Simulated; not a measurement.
# PPbS3 (P2_1/c): the gap up the ladder of methods, part 2 of 2

Aim: the gap of PPbS3 (P2_1/c) at several levels of theory on one structure, with the time that each takes.

Density functionals, hybrids and G0W0, plane waves, PAW. Known limits of the many-body steps: finite bands, screening cutoff and k mesh; no spin-orbit coupling in G0W0; screening cutoff under 40 eV in some runs.

So far. Step 5 (PBE0 on the 4×2×2 mesh): Over mesh and listed points the gap is 3.671 eV, from k = (0.250, -0.500, -0.500) to k = (-0.500, 0.300, 0.000). The least direct gap found is 3.813 eV, at k = (-0.500, 0.350, 0.000). On the 4×2×2 mesh alone the same run gives 3.764 eV, so that mesh misses an edge of PBE0: 3.764 − 3.671 = +0.093 eV. PBE0 against HSE06: 3.671 − 3.004 = +0.667 eV, with the same mesh, files and cutoff, and both edges at the same k points.

In doubt: masses and optical values from hybrid runs of this build are listed as unsure (steps 7, 8), which bears on the screening that GW takes from such a start.

### Step 7. G0W0@HSE06, 2×2×2 mesh, 429 empty bands, screening to 54 eV

This step: G0W0 on HSE06, plane waves, PAW.

Input file input.yaml:

```yaml
crystal:
  lattice:
    - [6.7201288317, 0.0, 0.0]
    - [0.0, 7.54168117, 0.0]
    - [-6.4445218151, 0.0, 9.405765524]
  atoms:
    - { symbol: P, position: [0.37214592, 0.39146235, 0.93454498] }
    - { symbol: P, position: [0.37214592, 0.10853765, 0.43454498] }
    - { symbol: P, position: [0.62785408, 0.60853765, 0.06545502] }
    - { symbol: P, position: [0.62785408, 0.89146235, 0.56545502] }
    - { symbol: Pb, position: [0.28345885, 0.87921129, 0.74889523] }
    - { symbol: Pb, position: [0.71654115, 0.37921129, 0.75110477] }
    - { symbol: Pb, position: [0.71654115, 0.12078871, 0.25110477] }
    - { symbol: Pb, position: [0.28345885, 0.62078871, 0.24889523] }
    - { symbol: S, position: [0.77680233, 0.80977658, 0.46243223] }
    - { symbol: S, position: [0.41051231, 0.79992893, 0.05934958] }
    - { symbol: S, position: [0.41051231, 0.70007107, 0.55934958] }
    - { symbol: S, position: [0.22319767, 0.30977658, 0.03756777] }
    - { symbol: S, position: [0.1348319, 0.49586517, 0.74069272] }
    - { symbol: S, position: [0.1348319, 0.00413483, 0.24069272] }
    - { symbol: S, position: [0.58948769, 0.20007107, 0.94065042] }
    - { symbol: S, position: [0.22319767, 0.19022342, 0.53756777] }
    - { symbol: S, position: [0.8651681, 0.50413483, 0.25930728] }
    - { symbol: S, position: [0.58948769, 0.29992893, 0.44065042] }
    - { symbol: S, position: [0.8651681, 0.99586517, 0.75930728] }
    - { symbol: S, position: [0.77680233, 0.69022342, 0.96243223] }
kpoints:
  mp_grid: { grid: [2, 2, 2] }
hamiltonian:
  xc: hse06
scf:
  occupations: { method: fixed }
gw:
  n_empty_bands: 429
  ecut_chi: 54
  qp_bands: [v4, c4]
  qp_kpoints: band_edges
  screening: { model: contour_deformation }
```

The run is started by

```sh
dft run input.yaml --threads 24 --pin off --max-ram 82944MiB --backend cuda --events-out ev --progress --plain --runs-dir out --devices 1 --max-vram 78GiB
```

Numbers of over 12 decimals in the logs are rounded to 6 here.

Log:

```text
GPUs: using 1 of 1 available (devices: 1).
[...]
Crystal: 20 atoms, lattice volume = 476.694 Å³
Basis set: ecut = 420 eV, 9317 PW (Γ)
Bands: 94, of which v1, the nominal top of the filled ones, is band 74 counted from 1 (73 counted from 0)
Symmetry: 4 space group operations
[...]
k-points: 8
[...]
1    75      8.7213    -8.2199    -3.3555   -12.0555  0.8082     9.2040     9.2015  root
     1    76      8.7213    -8.2199    -3.3555   -12.0555  0.8082     9.2040     9.2015  root
     1    77      8.9548    -8.5171    -3.4335   -12.4459  0.8059     9.4528     9.4501  root
[...]
7    75      8.7598    -8.4120    -3.2783   -12.1384  0.8079     9.2102     9.2080  root
     7    76      8.7598    -8.4120    -3.2783   -12.1384  0.8079     9.2102     9.2080  root
     7    77      9.1457    -7.8649    -3.4288   -11.7269  0.8067     9.5811     9.5789  root
     7    78      9.1457    -7.8649    -3.4288   -11.7269  0.8067     9.5811     9.5789  root
```

Elapsed: 37 s, on 1 × NVIDIA GB200 (shared by 2 runs) with 24 threads of Arm Neoverse V2, shared host; peak memory 3.1 GiB.

Numbers from this step:

| Item | Value |
| --- | --- |
| bands summed | 503 |
| RPA ε∞ on this mesh (eigenvalues) | 5.618, 5.833, 5.948 |
| plane waves in the screening matrix | 423 |
| G0W0 gap over the corrected points | 3.425 eV |
| k of the valence top | 0, -0.5, 0 |
| k of the conduction bottom | -0.5, 0, 0 |
| starting gap on the mesh | 3.165 eV |
| Z at the valence top | 0.7857 |
| Z at the conduction bottom | 0.8110 |
| least direct G0W0 gap over the corrected points | 3.462 eV |

Over all 8 irreducible mesh points the G0W0 gap is 3.425 eV, from k = (0.000, -0.500, 0.000) to k = (-0.500, 0.000, 0.000). The HSE06 gap of this run on the mesh is 3.165 eV. The two states that bound the G0W0 gap lie that far apart at the start, so the correction of the gap is 3.425 − 3.165 = +0.260 eV. G0W0@HSE06 against G0W0@LDA with 503 bands (a further run, in the table below): 3.425 − 3.036 = +0.389 eV, with the same mesh, files and cutoffs, and both edges at the same k points.

### Step 8. G0W0@PBE0, 2×2×2 mesh, 429 empty bands, screening to 54 eV

This step: G0W0 on PBE0, plane waves, PAW.

input.yaml, as its differences from that of step 7:

```diff
@@ -29,3 +29,3 @@
 hamiltonian:
-  xc: hse06
+  xc: pbe0
 scf:
```

Log:

```text
GPUs: using 1 of 1 available (devices: 1).
[...]
Crystal: 20 atoms, lattice volume = 476.694 Å³
Basis set: ecut = 420 eV, 9317 PW (Γ)
Bands: 94, of which v1, the nominal top of the filled ones, is band 74 counted from 1 (73 counted from 0)
Symmetry: 4 space group operations
[...]
k-points: 8
[...]
1    75      9.0550    -8.1941    -3.2569   -11.6995  0.8213     9.3040     9.3034  root
     1    76      9.0550    -8.1941    -3.2569   -11.6995  0.8213     9.3040     9.3034  root
     1    77      9.2927    -8.4875    -3.3291   -12.0794  0.8192     9.5561     9.5555  root
[...]
7    75      9.0900    -8.3656    -3.1834   -11.7638  0.8213     9.3052     9.3048  root
     7    76      9.0900    -8.3656    -3.1834   -11.7638  0.8213     9.3052     9.3048  root
     7    77      9.4839    -7.8342    -3.3245   -11.3574  0.8202     9.6830     9.6826  root
     7    78      9.4839    -7.8342    -3.3245   -11.3574  0.8202     9.6830     9.6826  root
```

It took 46 s on 1 × NVIDIA GB200 (shared by 2 runs) with 24 threads; peak memory 3 GiB; 3 min of CPU time.

Numbers from this step:

| Quantity | Value |
| --- | --- |
| bands summed | 503 |
| RPA ε∞ on this mesh (eigenvalues) | 5.088, 5.269, 5.368 |
| plane waves in the screening matrix | 423 |
| G0W0 gap over the corrected points | 3.610 eV |
| k of the valence top | 0, -0.5, 0 |
| k of the conduction bottom | -0.5, 0, 0 |
| starting gap on the mesh | 3.847 eV |
| Z at the valence top | 0.8006 |
| Z at the conduction bottom | 0.8241 |
| least direct G0W0 gap over the corrected points | 3.646 eV |

Over all 8 irreducible mesh points the G0W0 gap is 3.610 eV, from k = (0.000, -0.500, 0.000) to k = (-0.500, 0.000, 0.000). The PBE0 gap of this run on the mesh is 3.847 eV. The two states that bound the G0W0 gap lie that far apart at the start, so the correction of the gap is 3.610 − 3.847 = −0.237 eV. G0W0@PBE0 against G0W0@HSE06 with 503 bands: 3.610 − 3.425 = +0.185 eV, with the same mesh, files and cutoffs, and both edges at the same k points. The program's warnings for this run: coarse exchange mesh.

### Step 9. The ladder

Each gap is the least one over the points named; times are wall times on shared hosts, not benchmarks. A G0W0 time includes the run's own self-consistent start. Runs with listed points see these and the mesh alone, so an edge that moves elsewhere is missed. Rows marked * are further runs, not shown as steps, whose inputs differ from the G0W0 step on the same start in the columns given; solver thresholds can differ too.

| level | mesh | files, cutoff | bands summed, screening | points | gap (eV) | valence top | conduction bottom | least direct gap (eV) | time |
| --- | --- | --- | --- | --- | --- | --- | --- | --- | --- |
| LDA | 4×4×4 | soft_2 PAW, 420 eV | - | mesh and path | 2.071 | (-0.150, 0.000, 0.150) | (-0.500, 0.300, 0.000) | 2.219 | 3.9 s |
| LDA+SOC | 4×4×4 | soft_2 PAW, 420 eV | - | mesh and listed points | 1.813 | (-0.150, 0.000, 0.150) | (-0.500, 0.000, 0.250) | 1.930 | 4.5 s |
| HSE06 | 4×2×2 | soft_2 PAW, 420 eV | - | mesh and listed points | 3.004 | (0.250, -0.500, -0.500) | (-0.500, 0.300, 0.000) | 3.146 | 23 s |
| PBE0 | 4×2×2 | soft_2 PAW, 420 eV | - | mesh and listed points | 3.671 | (0.250, -0.500, -0.500) | (-0.500, 0.300, 0.000) | 3.813 | 23 s |
| G0W0@LDA* | 2×2×2 | soft_2 PAW, 420 eV | 225, 27 eV | all 8 irreducible mesh points | 3.028 | (0.000, -0.500, 0.000) | (-0.500, -0.500, 0.000) | 3.050 | 4.8 s |
| G0W0@LDA* | 2×2×2 | soft_2 PAW, 420 eV | 503, 54 eV | all 8 irreducible mesh points | 3.036 | (0.000, -0.500, 0.000) | (-0.500, 0.000, 0.000) | 3.064 | 6.7 s |
| G0W0@LDA | 2×2×2 | soft_2 PAW, 420 eV | 998, 90 eV | all 8 irreducible mesh points | 3.089 | (0.000, -0.500, 0.000) | (-0.500, 0.000, 0.000) | 3.122 | 16 s |
| G0W0@HSE06 | 2×2×2 | soft_2 PAW, 420 eV | 503, 54 eV | all 8 irreducible mesh points | 3.425 | (0.000, -0.500, 0.000) | (-0.500, 0.000, 0.000) | 3.462 | 37 s |
| G0W0@PBE0 | 2×2×2 | soft_2 PAW, 420 eV | 503, 54 eV | all 8 irreducible mesh points | 3.610 | (0.000, -0.500, 0.000) | (-0.500, 0.000, 0.000) | 3.646 | 46 s |

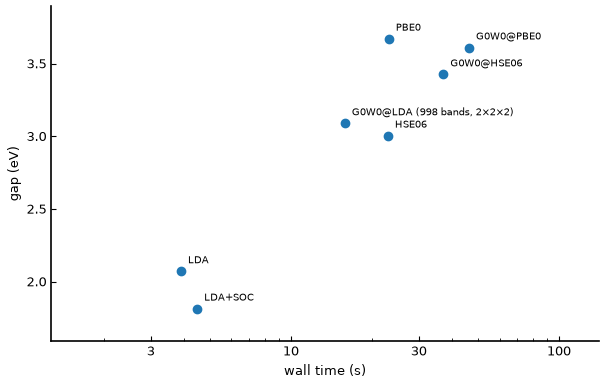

Gap against wall time for the runs shown as steps.

### Step 10. Outcome

```json
{
 "LDA, over mesh and path": "2.071 eV",
 "LDA+SOC, over mesh and listed points": "1.813 eV",
 "HSE06, over mesh and listed points": "3.004 eV",
 "PBE0, over mesh and listed points": "3.671 eV",
 "G0W0@LDA (998 bands, 2×2×2), over all 8 irreducible mesh points": "3.089 eV",
 "G0W0@HSE06, over all 8 irreducible mesh points": "3.425 eV",
 "G0W0@PBE0, over all 8 irreducible mesh points": "3.610 eV",
 "known limits": "finite bands, screening cutoff and k mesh; no spin-orbit coupling in G0W0; screening cutoff under 40 eV in some runs"
}
```

The rows run from 1.813 eV (LDA+SOC) to 3.671 eV (PBE0). They differ in mesh, bands and screening cutoff of G0W0 and the points over which the gap was sought as well as in level, so only pairs that share these are like for like. PBE0 against HSE06: 3.671 − 3.004 = +0.667 eV, with the same mesh, files and cutoff, and both edges at the same k points. G0W0@HSE06 against G0W0@LDA with 503 bands: 3.425 − 3.036 = +0.389 eV, with the same mesh, files and cutoffs, and both edges at the same k points. G0W0@PBE0 against G0W0@HSE06 with 503 bands: 3.610 − 3.425 = +0.185 eV, with the same mesh, files and cutoffs, and both edges at the same k points. G0W0@LDA (998 bands, 2×2×2) moves the gap of its own start on the mesh by 3.089 − 2.249 = +0.840 eV, between the same two levels. Over mesh and path, LDA puts the valence top at k = (-0.150, 0.000, 0.150) and conduction bottom at k = (-0.500, 0.300, 0.000), where no G0W0 correction was computed. The G0W0 gap over the whole zone is therefore not known from this run; at its settings it can only be equal to or under the 3.089 eV found, and no correction is carried over from another point. For the start itself the gap is 2.071 eV over mesh and path and 2.249 eV on the mesh of the G0W0 run, in runs that differ in mesh (4×4×4 and 2×2×2). G0W0@HSE06 moves the gap of its own start on the mesh by 3.425 − 3.165 = +0.260 eV, between the same two levels. Over mesh and listed points, HSE06 puts the valence top at k = (0.250, -0.500, -0.500) and conduction bottom at k = (-0.500, 0.300, 0.000), where no G0W0 correction was computed. The G0W0 gap over the whole zone is therefore not known from this run; at its settings it can only be equal to or under the 3.425 eV found, and no correction is carried over from another point. For the start itself the gap is 3.004 eV over mesh and listed points and 3.165 eV on the mesh of the G0W0 run, in runs that differ in mesh (4×2×2 and 2×2×2). G0W0@PBE0 moves the gap of its own start on the mesh by 3.610 − 3.847 = −0.237 eV, between the same two levels. Over mesh and listed points, PBE0 puts the valence top at k = (0.250, -0.500, -0.500) and conduction bottom at k = (-0.500, 0.300, 0.000), where no G0W0 correction was computed. The G0W0 gap over the whole zone is therefore not known from this run; at its settings it can only be equal to or under the 3.610 eV found, and no correction is carried over from another point. For the start itself the gap is 3.671 eV over mesh and listed points and 3.847 eV on the mesh of the G0W0 run, in runs that differ in mesh (4×2×2 and 2×2×2). What spin-orbit coupling does to the G0W0 levels was not computed, so no sum with the G0W0 gap is formed. For G0W0@LDA: from 225 bands and 27 eV to 998 bands and 90 eV the gap moves by 3.089 − 3.028 = +0.061 eV (rung by rung 3.028, 3.036, 3.089 eV); bands and screening cutoff rise together, so their parts are not told apart. The states that bound the gap change along the series, so no limit is drawn and it is not known. The other G0W0 rows are shown at one basis each (503 bands), so their distance from the limit is not known here. For G0W0@PBE0: the program's warnings for this run: coarse exchange mesh. The G0W0 runs are scalar-relativistic. No pair of G0W0 runs that differ in the mesh alone is shown (2×2×2 is a supercell whose nearest images lie 13 Å apart), so the error from the mesh is not known here. G0W0@LDA runs of this series with other atomic data on the same mesh, not shown as steps, give 3.029 eV (hard PAW, 600 eV, 519 bands, screening to 54 eV; the table's row with the same empty bands and screening cutoff has 3.036 eV); where bands and cutoffs differ too, the part of the files is not isolated. A screening cutoff under 40 eV is crude: G0W0@LDA with 225 bands at 27 eV.

[Paths, hosts, dates, memory and timing lines, banners, echoed tables and standing remarks are left out of the program output.]

[Logs are printed without paths, hosts, clocks, repeated set-up lines and the standing remarks that a program may print on its own settings, such as how far it seeks lower states.]

[Runs of the session that timed out or met a known fault of the program may be left out.]

[Cells called generated may have been cut or substituted from an entry of the Crystallography Open Database or the Materials Project.]

[Hosts, paths, dates, database ids (printed as entryN), source tags and the programs' standing remarks are cut or masked in the printed files.]

[Where an RPA ε∞ is given, it is that of the G0W0 mesh and is not shown converged in it. Names of k-points follow the symmetry that the program found, which can be lower than the space group named. Band edges on a path are those of the sampled points; other points can move an edge, and change direct to indirect where valleys lie close.]

[Hybrid gaps are those of their k-mesh and are not shown converged in it.]
